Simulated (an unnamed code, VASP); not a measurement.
# TiFe in two plane-wave programs

One calculation is typed for both programs; each brings its own data sets and cutoff. How far apart do they land? The cell comes out of the VASP series on this material, whose earlier steps may have relaxed, scaled or displaced it; both programs get it as it stands.

Calculated with the unnamed code; plane waves, with VASP 6.6.1 beside it; relaxation of cell and atoms at PBEsol and relaxation of cell and atoms at LDA.

## (1) The structure

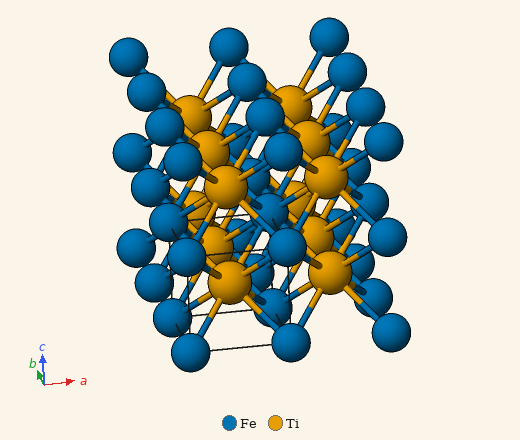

Start, viewed slightly off an axis; iron blue, titanium orange. 2×3×2 cells are drawn. Some periodic images of atoms are drawn too.

Structure file:

```cif
data_structure
_symmetry_space_group_name_H-M 'Pm-3m'
_symmetry_Int_Tables_number 221
_cell_length_a 2.9133
_cell_length_b 2.9133
_cell_length_c 2.9133
_cell_angle_alpha 90.000
_cell_angle_beta 90.000
_cell_angle_gamma 90.000
_cell_volume 24.73
loop_
_atom_site_label
_atom_site_type_symbol
_atom_site_symmetry_multiplicity
_atom_site_Wyckoff_symbol
_atom_site_fract_x
_atom_site_fract_y
_atom_site_fract_z
_atom_site_occupancy
Fe1 Fe 1 a 0.00000 0.00000 0.00000 1
Ti1 Ti 1 b 0.50000 0.50000 0.50000 1
```

## (2) VASP: relaxation of cell and atoms, PBEsol

The relaxed volume is the usual yardstick between codes: its relative difference is about their pressure difference at one cell divided by the bulk modulus.

Lines of VASP's logs that name or quote its potential files are left out.

INCAR

```
SYSTEM = TiFe
PREC = Accurate
ENCUT = 450
EDIFF = 1E-06
NELM = 100
ISMEAR = 1
SIGMA = 0.15
LREAL = .FALSE.
ALGO = Normal
GGA = PS
NBANDS = 20
ISPIN = 2
MAGMOM = 3 1
LASPH = .TRUE.
LMAXMIX = 4
LORBIT = 11
LWAVE = .FALSE.
LCHARG = .FALSE.
KPAR = 4
IBRION = 2
NSW = 50
ISIF = 3
EDIFFG = -0.006
```

POSCAR

```
TiFe
1.0
    2.9133323054      0.0000000000      0.0000000000
    0.0000000000      2.9133323054      0.0000000000
    0.0000000000      0.0000000000      2.9133323054
Fe Ti
1 1
Direct
    0.0000000000      0.0000000000      0.0000000000
    0.5000000000      0.5000000000      0.5000000000
```

KPOINTS

```
Automatic mesh
0
Gamma
16 16 16
0 0 0
```

Potentials, in the order of the species: Fe and Ti_sv (PBE family, release 64).

Launch:

```bash
mpirun -np 4 vasp_std
```

Numbers of over 12 decimals in the logs are rounded to 6 here.

The log of the run:

```text
[banner, memory and clock lines left out]
running    4 mpi-ranks, on    1 nodes
 distrk:  each k-point on    1 cores,    4 groups
 distr:  one band on    1 cores,    1 groups

 POSCAR found type information on POSCAR FeTi
 POSCAR found :  2 types and       2 ions
|                                                                             |
|               ----> ADVICE to this user running VASP <----                  |
|                                                                             |
|     You enforced a specific xc type in the INCAR file but a different       |
|     [... a line on the potential file left out ...]
|     I HOPE YOU KNOW WHAT YOU ARE DOING!                                     |
|                                                                             |

 LDA part: xc-table for (Slater+PW92), standard interpolation
 POSCAR, INCAR and KPOINTS ok, starting setup
 FFT: planning ... GRIDC
 FFT: planning ... GRID_SOFT
 FFT: planning ... GRID
 WAVECAR not read
 entering main loop
       N       E                     dE             d eps       ncg     rms          rms(c)
DAV:   1     0.157312439119E+03    0.15731E+03   -0.91167E+03 13792   0.119E+03
DAV:   2    -0.592947547351E+01   -0.16324E+03   -0.15563E+03 13272   0.302E+02
DAV:   3    -0.190229128447E+02   -0.13093E+02   -0.12753E+02 20080   0.820E+01
DAV:   4    -0.195339537034E+02   -0.51104E+00   -0.50813E+00 15724   0.131E+01
DAV:   5    -0.195476124964E+02   -0.13659E-01   -0.13655E-01 15704   0.217E+00    0.203E+01
DAV:   6    -0.209618898821E+02   -0.14143E+01   -0.18229E+01 14828   0.538E+01    0.171E+01
DAV:   7    -0.192064161523E+02    0.17555E+01   -0.22205E+01 16916   0.438E+01    0.132E+01
DAV:   8    -0.182362745915E+02    0.97014E+00   -0.44054E+00 16984   0.184E+01    0.330E+00
DAV:   9    -0.182140389706E+02    0.22236E-01   -0.12142E-01 17644   0.316E+00    0.207E+00
DAV:  10    -0.182199959475E+02   -0.59570E-02   -0.89239E-02 17528   0.253E+00    0.970E-01
DAV:  11    -0.182185437041E+02    0.14522E-02   -0.10344E-02 16420   0.103E+00    0.255E-01
DAV:  12    -0.182188740305E+02   -0.33033E-03   -0.11959E-03 16460   0.297E-01    0.122E-01
DAV:  13    -0.182187707085E+02    0.10332E-03   -0.20230E-04 18024   0.110E-01    0.557E-02
DAV:  14    -0.182187541377E+02    0.16571E-04   -0.18275E-05 17240   0.339E-02    0.206E-02
DAV:  15    -0.182187526835E+02    0.14542E-05   -0.46637E-06 13568   0.181E-02    0.133E-02
DAV:  16    -0.182187523625E+02    0.32103E-06   -0.14407E-06  8616   0.102E-02
   1 F= -.18218752E+02 E0= -.18219133E+02  d E =-.182188E+02  mag=    -0.0000
 curvature:   0.00 expect dE= 0.000E+00 dE for cont linesearch  0.000E+00
 trial: gam= 0.00000 g(F)=  0.000E+00 g(S)=  0.698E-04 ort = 0.000E+00 (trialstep = 0.100E+01)
 search vector abs. value=  0.698E-04
 bond charge predicted
       N       E                     dE             d eps       ncg     rms          rms(c)
DAV:   1    -0.182199695477E+02   -0.12169E-02   -0.21825E-02 16068   0.196E+00    0.329E-01
DAV:   2    -0.182202519624E+02   -0.28241E-03   -0.11529E-02 15104   0.123E+00    0.469E-01
DAV:   3    -0.182189767197E+02    0.12752E-02   -0.10375E-02 17728   0.945E-01    0.195E-01
DAV:   4    -0.182187073792E+02    0.26934E-03   -0.83993E-04 19964   0.247E-01    0.318E-02
DAV:   5    -0.182187240317E+02   -0.16653E-04   -0.34931E-05 18384   0.323E-02    0.271E-02
DAV:   6    -0.182187398537E+02   -0.15822E-04   -0.38140E-05 21220   0.246E-02    0.134E-02
DAV:   7    -0.182187417992E+02   -0.19455E-05   -0.35997E-06 13384   0.132E-02    0.342E-03
DAV:   8    -0.182187418950E+02   -0.95768E-07   -0.30129E-07  8096   0.334E-03
   2 F= -.18218742E+02 E0= -.18219126E+02  d E =0.104675E-04  mag=     0.0000
 trial-energy change:    0.000010  1 .order    0.000005   -0.000070    0.000079
 step:   0.4125(harm=  0.4679)  dis= 0.00000  next Energy=   -18.218766 (dE=-0.140E-04)
 bond charge predicted
       N       E                     dE             d eps       ncg     rms          rms(c)
DAV:   1    -0.182191950250E+02   -0.45323E-03   -0.75356E-03 16092   0.115E+00    0.193E-01
DAV:   2    -0.182192808046E+02   -0.85780E-04   -0.39545E-03 15144   0.719E-01    0.272E-01
DAV:   3    -0.182188537615E+02    0.42704E-03   -0.35804E-03 17800   0.554E-01    0.116E-01
DAV:   4    -0.182187581398E+02    0.95622E-04   -0.29841E-04 19788   0.147E-01    0.181E-02
DAV:   5    -0.182187633657E+02   -0.52258E-05   -0.11944E-05 18260   0.202E-02    0.160E-02
DAV:   6    -0.182187679497E+02   -0.45840E-05   -0.13574E-05 20072   0.150E-02    0.752E-03
DAV:   7    -0.182187683260E+02   -0.37630E-06   -0.12161E-06 11484   0.776E-03
   3 F= -.18218768E+02 E0= -.18219150E+02  d E =-.159635E-04  mag=     0.0000
 curvature:  -0.23 expect dE=-0.740E-06 dE for cont linesearch -0.740E-06
 trial: gam= 0.00000 g(F)=  0.259E-64 g(S)=  0.320E-05 ort =-0.149E-04 (trialstep = 0.882E+00)
 search vector abs. value=  0.320E-05
 reached required accuracy - stopping structural energy minimisation
```

From OUTCAR (step 2):

```text
ion  position               nearest neighbor table
   1  0.000  0.000  0.000-   2 2.52   2 2.52   2 2.52   2 2.52   2 2.52   2 2.52   2 2.52   2 2.52

  LATTYP: Found a simple cubic cell.
 ALAT       =     2.9133323054

 Subroutine GETGRP returns: Found 48 space group operations
 (whereof 48 operations were pure point group operations)

The static configuration has the point symmetry O_h .

 Found    165 irreducible k-points:

   k-points           NKPTS =    165   k-points in BZ     NKDIM =    165   number of bands    NBANDS=     20

   dimension x,y,z NGX =    20 NGY =   20 NGZ =   20
   dimension x,y,z NGXF=    40 NGYF=   40 NGZF=   40

   ENCUT  =  450.0 eV  33.07 Ry    5.75 a.u.   5.04  5.04  5.04*2*pi/ulx,y,z

   NELECT =      20.0000    total number of electrons

 k-points in reciprocal lattice and weights: Automatic mesh
   0.00000000  0.00000000  0.00000000       0.000
   0.06250000  0.00000000  0.00000000       0.001
   0.12500000  0.00000000  0.00000000       0.001
   0.18750000  0.00000000  0.00000000       0.001
   0.25000000  0.00000000  0.00000000       0.001
   0.31250000  0.00000000  0.00000000       0.001
   0.37500000  0.00000000  0.00000000       0.001
   0.43750000  0.00000000  0.00000000       0.001
   0.50000000  0.00000000  0.00000000       0.001
[...]
0.50000000  0.50000000  0.43750000       0.001
   0.50000000  0.50000000  0.50000000       0.000

 average (electrostatic) potential at core
       1 -40.2426       2 -71.7084

 E-fermi :   8.8070

 spin component 1
 k-point     1 :       0.0000    0.0000    0.0000
  band No.  band energies     occupation
    ...
      6       4.8212      1.00000
      7       4.8212      1.00000
      8       7.7527      1.00000
      9       7.7527      1.00000
     10       7.7527      1.00000
     11      10.1254     -0.00000
     12      10.1254     -0.00000
     13      12.1775      0.00000
     14      12.1775      0.00000
     15      12.1775      0.00000
    ...

 k-point     2 :       0.0625    0.0000    0.0000
  band No.  band energies     occupation
    ...
      6       4.8616      1.00000
      7       4.8672      1.00000
      8       7.7465      1.00000
      9       7.7465      1.00000
     10       7.7715      1.00000
     11      10.0733     -0.00000
     12      10.1455     -0.00000
     13      12.0492      0.00000
     14      12.0492      0.00000
     15      12.1533      0.00000
    ...

 k-point     3 :       0.1250    0.0000    0.0000
  band No.  band energies     occupation
    ...
      6       4.9816      1.00000
      7       4.9968      1.00000
      8       7.7296      1.00000
      9       7.7296      1.00000
     10       7.8260      1.00000
     11       9.9197     -0.00000
     12      10.2002     -0.00000
     13      11.7123     -0.00000
     14      11.7123     -0.00000
     15      12.0833      0.00000
    ...

 k-point     4 :       0.1875    0.0000    0.0000
  band No.  band energies     occupation
    ...
      6       5.1769      1.00000
      7       5.1850      1.00000
      8       7.7088      1.00000
      9       7.7088      1.00000
     10       7.9112      1.00000
     11       9.6731     -0.00000
     12      10.2686     -0.00000
     13      11.2662     -0.00000
     14      11.2662     -0.00000
     15      11.9751      0.00000
    ...

 k-point     5 :       0.2500    0.0000    0.0000
  band No.  band energies     occupation
    ...
      6       5.3902      1.00000
      7       5.4394      1.00000
      8       7.6912      1.00000
      9       7.6912      1.00000
     10       8.0177      1.00000
     11       9.3485     -0.00000
     12      10.3086     -0.00000
     13      10.7992     -0.00000
     14      10.7992     -0.00000
     15      11.8413      0.00000
    ...

 k-point     6 :       0.3125    0.0000    0.0000
  band No.  band energies     occupation
    ...
      6       5.5530      1.00000
      7       5.7552      1.00000
      8       7.6831      1.00000
      9       7.6831      1.00000
     10       8.1321      1.00000
     11       8.9690     -0.03154
     12      10.2577     -0.00000
     13      10.3732     -0.00000
     14      10.3732     -0.00000
     15      11.6996     -0.00000
    ...

  Total        0.0066475      0.0066475      0.0066475      0.0000000     -0.0000000      0.0000000
  in kB        0.4311262      0.4311262      0.4311262      0.0000000     -0.0000000      0.0000000
  external PRESSURE =       0.4311262 kB  Pullay stress =       0.0000000 kB

  energy-cutoff  :      450.00
  volume of cell :       24.70
      direct lattice vectors                 reciprocal lattice vectors
     2.912432187  0.000000000 -0.000000000     0.343355634 -0.000000000  0.000000000
     0.000000000  2.912432187  0.000000000    -0.000000000  0.343355634 -0.000000000
     0.000000000  0.000000000  2.912432187     0.000000000 -0.000000000  0.343355634

 POSITION                                       TOTAL-FORCE (eV/Angst)
 -----------------------------------------------------------------------------------
      0.00000      0.00000      0.00000        -0.000000     -0.000000      0.000000
      1.45622      1.45622      1.45622         0.000000      0.000000      0.000000
 -----------------------------------------------------------------------------------
    total drift:                                0.000000      0.000000      0.000000

  FREE ENERGIE OF THE ION-ELECTRON SYSTEM (eV)
  ---------------------------------------------------
  free  energy   TOTEN  =       -18.2187683260 eV

  energy  without entropy=      -18.2199135228  energy(sigma->0) =      -18.21915006

 reached required accuracy - stopping structural energy minimisation

 total charge
# of ion       s       p       d       tot
------------------------------------------
    1        0.531   0.518   6.414   7.464
    2        2.276   6.220   1.940  10.436
--------------------------------------------------
tot          2.807   6.738   8.354  17.900

 magnetization (x)
# of ion       s       p       d       tot
------------------------------------------
    1        0.000   0.000   0.000   0.000
    2        0.000  -0.000  -0.000  -0.000
--------------------------------------------------
tot          0.000   0.000   0.000   0.000

[... 1 further part left out ...]
```

(Continued in part 2 of 2.)

[Lines on the potential files, build, host, timing and source positions are cut from VASP's logs without a mark.]

[Logs are printed without paths, hosts, clocks, repeated set-up lines and the standing remarks that a program may print on its own settings, such as how far it seeks lower states.]

[Hosts, paths, dates, database ids (printed as entryN), source tags and the programs' standing remarks are cut or masked in the printed files.]
